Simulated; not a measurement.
**C2H9GaGeO: molecular dynamics**

The run: molecular dynamics of C2H9GaGeO. Method and program: RKS revPBE/def2-SVP.

The geometry comes from this level: PBE0-D4/def2-TZVP. Figures and captions count atoms from 1; the log counts them from 0 in places.

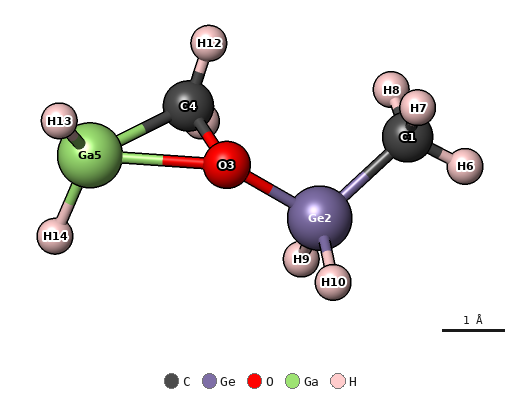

Figure 1. The input geometry (ball-and-stick view, seen on its broad side; atoms are numbered from 1 in the order of the input). Sticks mark near contacts.

Results in brief:

- outcome: finished
- mean temperature over the second half: 413 K
- trajectory: 30 steps, 60 fs
- ensemble: nvt_langevin
- temperature in the input: 500 K
- time step: 2 fs
- potential energy (last step): −113136.4170 eV
- SCF solution under orbital rotations (last step): stable
- largest force (length of the vector) (last step): 2.404 eV/Å
- dipole moment (last step): 2.77 D
- hardware: 4 threads of Arm Neoverse V2, 23 GiB of memory available, shared host
- wall time: 64 s (CPU time 4.1 min)
- peak memory: 0.58 GiB

So short a trajectory is not equilibrated. The logged temperature at the start can lie below the typed one, since it is counted over all degrees of freedom.

Input:
```yaml
crystal:
  periodic: [false, false, false]
  atoms:
    - {symbol: C, position_ang: [-1.992922, 1.057280, 0.771941]}
    - {symbol: Ge, position_ang: [-0.578472, 1.090210, -0.557379]}
    - {symbol: O, position_ang: [0.776819, 0.075163, 0.056902]}
    - {symbol: C, position_ang: [0.593759, -1.366439, 0.193559]}
    - {symbol: Ga, position_ang: [2.476215, -1.285242, -0.375915]}
    - {symbol: H, position_ang: [-2.846530, 1.645133, 0.429583]}
    - {symbol: H, position_ang: [-1.631226, 1.473514, 1.712490]}
    - {symbol: H, position_ang: [-2.322440, 0.031253, 0.940248]}
    - {symbol: H, position_ang: [-1.028579, 0.465548, -1.892957]}
    - {symbol: H, position_ang: [0.052346, 2.475576, -0.754983]}
    - {symbol: H, position_ang: [-0.143688, -1.751615, -0.516041]}
    - {symbol: H, position_ang: [0.306519, -1.617218, 1.215227]}
    - {symbol: H, position_ang: [3.587945, -1.032197, 0.697360]}
    - {symbol: H, position_ang: [2.750254, -1.260957, -1.920043]}
basis:
  gaussian: {orbitals: def2-SVP}
hamiltonian: {xc: {name: revPBE}}
md: {timestep: 2 fs, n_steps: 30, ensemble: nvt_langevin, temperature: 500, initial_velocities: maxwell_boltzmann, friction: 0.01, seed: 670}
```

Launch command:
```bash
dft run in.yaml --threads 4 --pin off --events-out ev --progress --plain --max-ram 10444MiB
```

Log:
```
Functional definition: revPBE
  name "revPBE"
  cite "Zhang & Yang, Phys. Rev. Lett. 80, 890 (1998) doi:10.1103/PhysRevLett.80.890"
  cite "Perdew, Burke & Ernzerhof, Phys. Rev. Lett. 77, 3865 (1996) doi:10.1103/PhysRevLett.77.3865"
  parameter kappa = 1.245
  parameter beta = 0.06672455060314922
  exchange = pbe_x(kappa = kappa, mu = beta*pi^2/3)
  correlation = pbe_c(beta = beta)
1687 factors; their error is unknown
mean field evaluation 1: about -113123.4105 eV, gradient 8.0e1 eV
mean field evaluation 2: about -113072.3600 eV, gradient 1.6e2 eV
mean field evaluation 4: about -113136.6950 eV, gradient 1.2e1 eV
mean field evaluation 8: about -113136.9858 eV, gradient 3.3e-1 eV
mean field evaluation 16: about -113136.9030 eV, gradient 4.7e-4 eV
mean field -113136.90298974 eV, -4157.7044979259 hartree, gradient 3.6e-5 eV, S^2 0.000000; 0 other end points of the search recorded, 0 dependent functions left out
the calculation of the forces begins
reference -113136.90305094 eV, -4157.7045001747 hartree; 46, 46 occupied and 105, 105 virtual orbitals, 1687 factors
md step     0: t =     0.00 fs  T =   464.3 K  F+E_penalty+E_count = -113136.90298974 eV  E_kin = 0.840190 eV  (30 SCF iters)
these checks for a lower state are left out or cut short: starts, cluster_reference, orbital_swaps, neighbouring_geometries, increment
1687 factors; their error is unknown
mean field -113136.81268705 eV, -4157.7011793632 hartree, gradient 2.7e-5 eV, S^2 0.000000; 0 other end points of the search recorded, 0 dependent functions left out
the calculation of the forces begins
reference -113136.81274809 eV, -4157.7011816063 hartree; 46, 46 occupied and 105, 105 virtual orbitals, 1687 factors
md step     1: t =     2.00 fs  T =   419.3 K  F+E_penalty+E_count = -113136.81268705 eV  E_kin = 0.758871 eV  (29 SCF iters)
[... from here on the SCF iterations and repeated set-up lines of each step are left out, up to the last step ...]
md step     2: t =     4.00 fs  T =   357.3 K  F+E_penalty+E_count = -113136.63897936 eV  E_kin = 0.646566 eV  (30 SCF iters)
md step     3: t =     6.00 fs  T =   342.1 K  F+E_penalty+E_count = -113136.49832060 eV  E_kin = 0.619079 eV  (30 SCF iters)
md step     4: t =     8.00 fs  T =   371.6 K  F+E_penalty+E_count = -113136.49281694 eV  E_kin = 0.672472 eV  (30 SCF iters)
md step     5: t =    10.00 fs  T =   363.9 K  F+E_penalty+E_count = -113136.55721521 eV  E_kin = 0.658579 eV  (30 SCF iters)
md step     6: t =    12.00 fs  T =   365.6 K  F+E_penalty+E_count = -113136.52617914 eV  E_kin = 0.661515 eV  (30 SCF iters)
md step     7: t =    14.00 fs  T =   308.8 K  F+E_penalty+E_count = -113136.48766484 eV  E_kin = 0.558865 eV  (30 SCF iters)
md step     8: t =    16.00 fs  T =   292.0 K  F+E_penalty+E_count = -113136.47522633 eV  E_kin = 0.528391 eV  (30 SCF iters)
md step     9: t =    18.00 fs  T =   295.8 K  F+E_penalty+E_count = -113136.46626179 eV  E_kin = 0.535233 eV  (30 SCF iters)
md step    10: t =    20.00 fs  T =   302.3 K  F+E_penalty+E_count = -113136.48277651 eV  E_kin = 0.547002 eV  (30 SCF iters)
md step    11: t =    22.00 fs  T =   360.4 K  F+E_penalty+E_count = -113136.54279463 eV  E_kin = 0.652134 eV  (30 SCF iters)
md step    12: t =    24.00 fs  T =   436.9 K  F+E_penalty+E_count = -113136.63297991 eV  E_kin = 0.790597 eV  (30 SCF iters)
md step    13: t =    26.00 fs  T =   504.4 K  F+E_penalty+E_count = -113136.67500638 eV  E_kin = 0.912835 eV  (30 SCF iters)
md step    14: t =    28.00 fs  T =   537.0 K  F+E_penalty+E_count = -113136.68048787 eV  E_kin = 0.971698 eV  (30 SCF iters)
md step    15: t =    30.00 fs  T =   484.2 K  F+E_penalty+E_count = -113136.57904502 eV  E_kin = 0.876238 eV  (31 SCF iters)
md step    16: t =    32.00 fs  T =   385.2 K  F+E_penalty+E_count = -113136.48354193 eV  E_kin = 0.697076 eV  (30 SCF iters)
md step    17: t =    34.00 fs  T =   325.6 K  F+E_penalty+E_count = -113136.40468520 eV  E_kin = 0.589212 eV  (31 SCF iters)
md step    18: t =    36.00 fs  T =   304.6 K  F+E_penalty+E_count = -113136.38901042 eV  E_kin = 0.551304 eV  (31 SCF iters)
md step    19: t =    38.00 fs  T =   341.1 K  F+E_penalty+E_count = -113136.43012451 eV  E_kin = 0.617217 eV  (30 SCF iters)
md step    20: t =    40.00 fs  T =   346.9 K  F+E_penalty+E_count = -113136.42553598 eV  E_kin = 0.627781 eV  (31 SCF iters)
md step    21: t =    42.00 fs  T =   352.4 K  F+E_penalty+E_count = -113136.45230758 eV  E_kin = 0.637676 eV  (30 SCF iters)
md step    22: t =    44.00 fs  T =   343.0 K  F+E_penalty+E_count = -113136.44829867 eV  E_kin = 0.620756 eV  (30 SCF iters)
md step    23: t =    46.00 fs  T =   377.6 K  F+E_penalty+E_count = -113136.40390317 eV  E_kin = 0.683253 eV  (31 SCF iters)
md step    24: t =    48.00 fs  T =   386.5 K  F+E_penalty+E_count = -113136.44236052 eV  E_kin = 0.699419 eV  (29 SCF iters)
md step    25: t =    50.00 fs  T =   451.9 K  F+E_penalty+E_count = -113136.49088653 eV  E_kin = 0.817708 eV  (30 SCF iters)
md step    26: t =    52.00 fs  T =   523.0 K  F+E_penalty+E_count = -113136.58213990 eV  E_kin = 0.946383 eV  (29 SCF iters)
md step    27: t =    54.00 fs  T =   535.4 K  F+E_penalty+E_count = -113136.57873174 eV  E_kin = 0.968865 eV  (30 SCF iters)
md step    28: t =    56.00 fs  T =   488.0 K  F+E_penalty+E_count = -113136.49997489 eV  E_kin = 0.883116 eV  (30 SCF iters)
md step    29: t =    58.00 fs  T =   518.1 K  F+E_penalty+E_count = -113136.50011585 eV  E_kin = 0.937591 eV  (31 SCF iters)
these checks for a lower state are left out or cut short: starts, cluster_reference, orbital_swaps, neighbouring_geometries, increment
1687 factors; their error is unknown
mean field -113136.41696169 eV, -4157.6866367242 hartree, gradient 2.4e-5 eV, S^2 0.000000; 0 other end points of the search recorded, 0 dependent functions left out
the calculation of the forces begins
reference -113136.41702286 eV, -4157.6866389722 hartree; 46, 46 occupied and 105, 105 virtual orbitals, 1687 factors
1687 factors; their error is unknown
mean field evaluation 256: about -113130.9152 eV, gradient 5.1e1 eV
mean field -113136.41696169 eV, -4157.6866367242 hartree, gradient 2.4e-5 eV, S^2 0.000000; 1 other end points of the search recorded, 0 dependent functions left out
the calculation of the forces begins
reference -113136.41702286 eV, -4157.6866389722 hartree; 46, 46 occupied and 105, 105 virtual orbitals, 1687 factors
md step    30: t =    60.00 fs  T =   439.6 K  F+E_penalty+E_count = -113136.41696169 eV  E_kin = 0.795508 eV  (31 SCF iters)
```

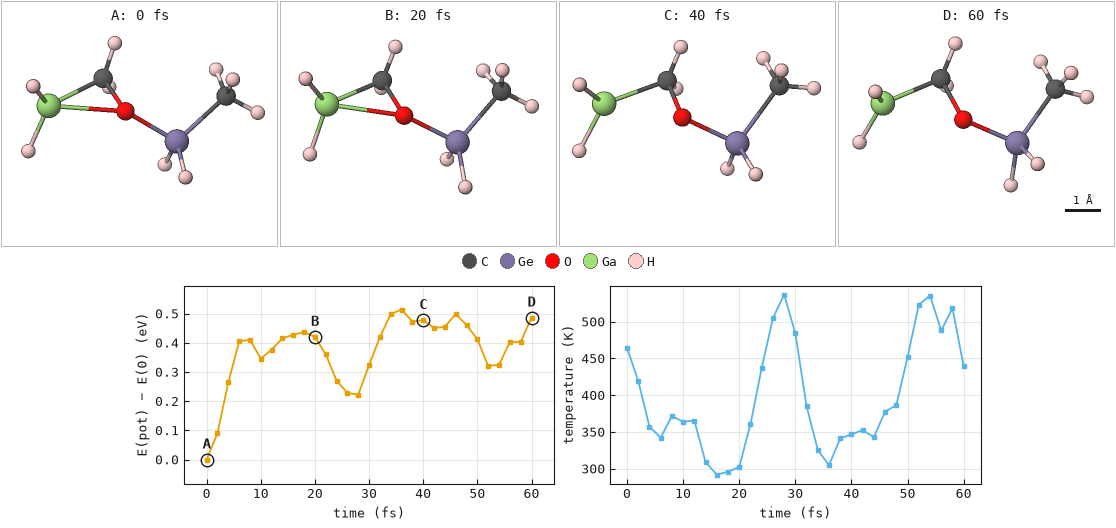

Figure 2. Frames of the molecular dynamics (ball-and-stick, seen on its broad side) above the curves, on which the letters mark them. The trajectory kept here has 31 frames over 60 fs. The temperature starts at 464 K, ranges from 292 to 537 K and averages 413 K over the second half. The potential energy ends 0.486 eV above its first value. After an unweighted best fit of the last frame on the first, the root-mean-square displacement is 0.35 Å, and H9 has moved furthest (0.74 Å).

```
Total energy: -113136.41702286 eV, -4157.6866389722 hartree
Atom 0 at    -1.711713     0.970874     0.937956 Å, force    -0.584610     0.394010     0.690582 eV/Å
Atom 1 at    -0.616149     1.039414    -0.658966 Å, force    -0.333307     1.166139    -0.302616 eV/Å
Atom 2 at     0.904666     0.250459    -0.176392 Å, force     1.432671    -1.524791     1.183032 eV/Å
Atom 3 at     0.907731    -1.050827     0.626948 Å, force    -0.873483     0.863604    -0.124168 eV/Å
Atom 4 at     2.663961    -1.340143    -0.173871 Å, force     0.153350     0.220254    -0.616759 eV/Å
Atom 5 at    -2.741497     1.221034     0.755247 Å, force    -1.309467     0.229417    -0.753368 eV/Å
Atom 6 at    -1.487673     1.754779     1.698870 Å, force     0.737543    -0.225964    -0.235519 eV/Å
Atom 7 at    -1.801484     0.011733     1.442576 Å, force     0.366544    -0.705851     0.264197 eV/Å
Atom 8 at    -1.078679     0.606986    -2.100999 Å, force    -0.167954    -0.303541     0.443025 eV/Å
Atom 9 at    -0.216022     2.527407    -0.783168 Å, force     0.121179     0.213735    -0.185790 eV/Å
Atom 10 at     0.103803    -1.648693     0.195290 Å, force    -0.394353    -0.706116    -0.062614 eV/Å
Atom 11 at     0.707510    -0.955925     1.732164 Å, force     0.225598     0.450941    -0.526252 eV/Å
Atom 12 at     3.793154    -0.485267     0.493428 Å, force     0.386702    -0.084974    -0.016251 eV/Å
Atom 13 at     2.615527    -2.052863    -1.606486 Å, force     0.239587     0.013138     0.242499 eV/Å
Dipole moment:    -0.523624    -0.109829     0.217309 e Å
```

Trajectory as extended XYZ (Å, eV, eV/Å), 7 of the 31 frames kept, from step=0 to step=30:
```
14
Properties=species:S:1:pos:R:3:forces:R:3 step=0 time_fs=0.0 energy=-113136.90299 temperature=464.3
C    -1.9929    1.0573    0.7719    0.0994   0.0235  -0.1216
Ge   -0.5785    1.0902   -0.5574   -0.3454   0.4332  -0.3461
O     0.7768    0.0752    0.0569    0.5644   0.0498   0.2591
C     0.5938   -1.3664    0.1936    0.1473  -0.0838  -0.0092
Ga    2.4762   -1.2852   -0.3759    0.3357  -0.1647  -0.0835
H    -2.8465    1.6451    0.4296   -0.4579   0.3109  -0.1756
H    -1.6312    1.4735    1.7125    0.1817   0.2228   0.5123
H    -2.3224    0.0313    0.9402   -0.1879  -0.5357   0.1013
H    -1.0286    0.4655   -1.8930   -0.1076  -0.0936  -0.2590
H     0.0523    2.4756   -0.7550    0.1095   0.2579  -0.0309
H    -0.1437   -1.7516   -0.5160   -0.3934  -0.2731  -0.3799
H     0.3065   -1.6172    1.2152   -0.1527  -0.2100   0.6002
H     3.5879   -1.0322    0.6974    0.1637   0.0523   0.1575
H     2.7503   -1.2610   -1.9200    0.0432   0.0104  -0.2247
14
Properties=species:S:1:pos:R:3:forces:R:3 step=5 time_fs=10.0 energy=-113136.55721 temperature=363.9
C    -1.8886    1.0387    0.7793   -1.1254  -0.5368   1.4224
Ge   -0.6047    1.0971   -0.5835    0.6570   0.5113  -1.3672
O     0.8115    0.1346   -0.0081    0.6597   0.0484   0.4734
C     0.6916   -1.3036    0.2145   -1.9768  -0.3039   0.3186
Ga    2.4839   -1.3054   -0.3473    1.6952  -0.1100  -0.7770
H    -2.8163    1.5514    0.5342   -0.6695   0.1867  -0.5783
H    -1.6962    1.3946    1.7979    0.7165   0.1603   0.2755
H    -2.1082   -0.0495    0.8664   -0.1961   0.1236   0.0694
H    -1.2014    0.3054   -1.7670   -0.0951  -0.1369  -0.2790
H    -0.0245    2.4310   -1.1273    0.0200   0.0495   0.2470
H    -0.0617   -1.7376   -0.4651   -0.2096  -0.2160  -0.1590
H     0.4163   -1.5624    1.2511   -0.0714   0.1476   0.3070
H     3.5601   -1.2143    0.7861    0.3470   0.1115   0.0109
H     2.6481   -1.2284   -1.9210    0.2485  -0.0353   0.0362
14
Properties=species:S:1:pos:R:3:forces:R:3 step=10 time_fs=20.0 energy=-113136.48278 temperature=302.3
C    -1.8688    1.0059    0.8768    1.1281  -0.9803  -0.5875
Ge   -0.6156    1.0990   -0.6209   -0.4040  -0.8211  -0.8989
O     0.8686    0.1964   -0.0527   -0.1293  -0.7677  -0.1269
C     0.6656   -1.2615    0.2626    0.3818   0.5219  -0.1115
Ga    2.5127   -1.3183   -0.3218    1.3807   0.0525  -0.5462
H    -2.7764    1.4526    0.5041   -0.9386   0.6924   0.4066
H    -1.3836    1.3103    1.8091   -0.3691   0.5843   0.3476
H    -2.0088   -0.0916    0.9196   -0.2305  -0.0404   0.1665
H    -1.2512    0.2091   -1.7760    0.1233   0.1523   0.2465
H    -0.1626    2.3650   -1.3442    0.2305   0.5748   0.2079
H     0.0294   -1.8725   -0.4062   -0.5765   0.4941   0.0118
H     0.4509   -1.3249    1.3240   -0.3977  -0.4088   0.6282
H     3.7264   -1.2047    0.7509   -0.2746   0.0448  -0.3846
H     2.6796   -1.2785   -1.9525    0.0757  -0.0988   0.6405
14
Properties=species:S:1:pos:R:3:forces:R:3 step=15 time_fs=30.0 energy=-113136.57905 temperature=484.2
C    -1.8506    0.9688    0.9465    1.1561  -0.2520   0.1439
Ge   -0.6196    1.0905   -0.6566   -0.7614   0.3772   0.4071
O     0.9030    0.2468   -0.1071   -0.0189  -0.7838   0.7084
C     0.6342   -1.1829    0.3661    0.0773   0.5039  -1.5938
Ga    2.5678   -1.3214   -0.2878   -0.9464  -0.1192  -0.0553
H    -2.8115    1.4378    0.8341   -1.0984   0.3843  -0.5613
H    -1.4467    1.4277    1.8647    0.4853   0.1778   0.0221
H    -1.9927   -0.0999    1.2050   -0.0927  -0.0195  -0.2406
H    -1.2697    0.2297   -1.7798    0.0691  -0.0284  -0.1091
H    -0.2162    2.5096   -1.2228   -0.0630  -0.3423   0.3282
H    -0.2678   -1.5637   -0.2076    0.8409  -0.2181   0.0437
H     0.3344   -1.2466    1.4117    0.1884   0.3016   0.8286
H     3.8575   -1.1586    0.5422    0.3080   0.1547   0.6811
H     2.8308   -1.3985   -1.8130   -0.1443  -0.1363  -0.6028
14
Properties=species:S:1:pos:R:3:forces:R:3 step=20 time_fs=40.0 energy=-113136.42554 temperature=346.9
C    -1.8551    0.9363    0.9975    2.4897  -0.0740  -0.2883
Ge   -0.6222    1.0821   -0.6758   -0.7769   0.5486   1.6337
O     0.9231    0.2298   -0.1258   -0.3569   0.7718  -0.1917
C     0.6325   -1.0733    0.4422    1.3406  -0.5420  -0.4874
Ga    2.6092   -1.3224   -0.2546   -0.5170  -0.4248  -0.5753
H    -2.8363    1.3308    1.0201   -1.6725   0.8960  -0.6126
H    -1.2833    1.4944    1.7641    0.0704   0.1544   0.1085
H    -1.9323   -0.0741    1.4072    0.1213  -0.6525  -0.1935
H    -1.1756    0.3162   -1.8570   -0.1952  -0.3402  -0.6493
H    -0.2341    2.5657   -0.9725   -0.0210  -0.1884  -0.0293
H    -0.2330   -1.5527   -0.0886    0.3868  -0.1976   0.3572
H     0.4884   -0.9819    1.5359   -0.1807  -0.2312   0.0604
H     3.9644   -1.0524    0.5632   -0.3686   0.1264   0.1187
H     2.8541   -1.6332   -1.8709   -0.3199   0.1535   0.7490
14
Properties=species:S:1:pos:R:3:forces:R:3 step=25 time_fs=50.0 energy=-113136.49089 temperature=451.9
C    -1.8225    0.9357    1.0106    2.6979   0.4977  -0.9296
Ge   -0.6185    1.0592   -0.6736   -1.2890   0.0583   0.3567
O     0.9033    0.2385   -0.1375    0.0782  -0.0023  -0.7883
C     0.7530   -1.0414    0.4885    1.4013  -0.1564   2.0368
Ga    2.6350   -1.3371   -0.2235   -0.2958   0.2291   0.8809
H    -2.7984    1.3086    0.8110   -1.4116   0.5077  -0.0774
H    -1.2170    1.5945    1.6921   -0.6065  -0.1642  -0.1544
H    -1.7914   -0.0686    1.4093   -0.2848  -0.7989   0.2352
H    -1.0677    0.3611   -2.0629    0.0885   0.4576   0.7350
H    -0.2100    2.5519   -0.7185    0.0213   0.1023  -0.4229
H     0.0193   -1.7818    0.1576   -0.7333   0.0875  -0.7101
H     0.5750   -0.8257    1.5881    0.2495  -0.6235  -0.4977
H     3.8591   -0.7859    0.6246   -0.0038  -0.0101  -0.0945
H     2.7092   -1.8592   -1.6734    0.0881  -0.1847  -0.5697
14
Properties=species:S:1:pos:R:3:forces:R:3 step=30 time_fs=60.0 energy=-113136.41696 temperature=439.6
C    -1.7117    0.9709    0.9380   -0.5846   0.3940   0.6906
Ge   -0.6161    1.0394   -0.6590   -0.3333   1.1661  -0.3026
O     0.9047    0.2505   -0.1764    1.4327  -1.5248   1.1830
C     0.9077   -1.0508    0.6269   -0.8735   0.8636  -0.1242
Ga    2.6640   -1.3401   -0.1739    0.1533   0.2203  -0.6168
H    -2.7415    1.2210    0.7552   -1.3095   0.2294  -0.7534
H    -1.4877    1.7548    1.6989    0.7375  -0.2260  -0.2355
H    -1.8015    0.0117    1.4426    0.3665  -0.7059   0.2642
H    -1.0787    0.6070   -2.1010   -0.1680  -0.3035   0.4430
H    -0.2160    2.5274   -0.7832    0.1212   0.2137  -0.1858
H     0.1038   -1.6487    0.1953   -0.3944  -0.7061  -0.0626
H     0.7075   -0.9559    1.7322    0.2256   0.4509  -0.5263
H     3.7932   -0.4853    0.4934    0.3867  -0.0850  -0.0163
H     2.6155   -2.0529   -1.6065    0.2396   0.0131   0.2425
```
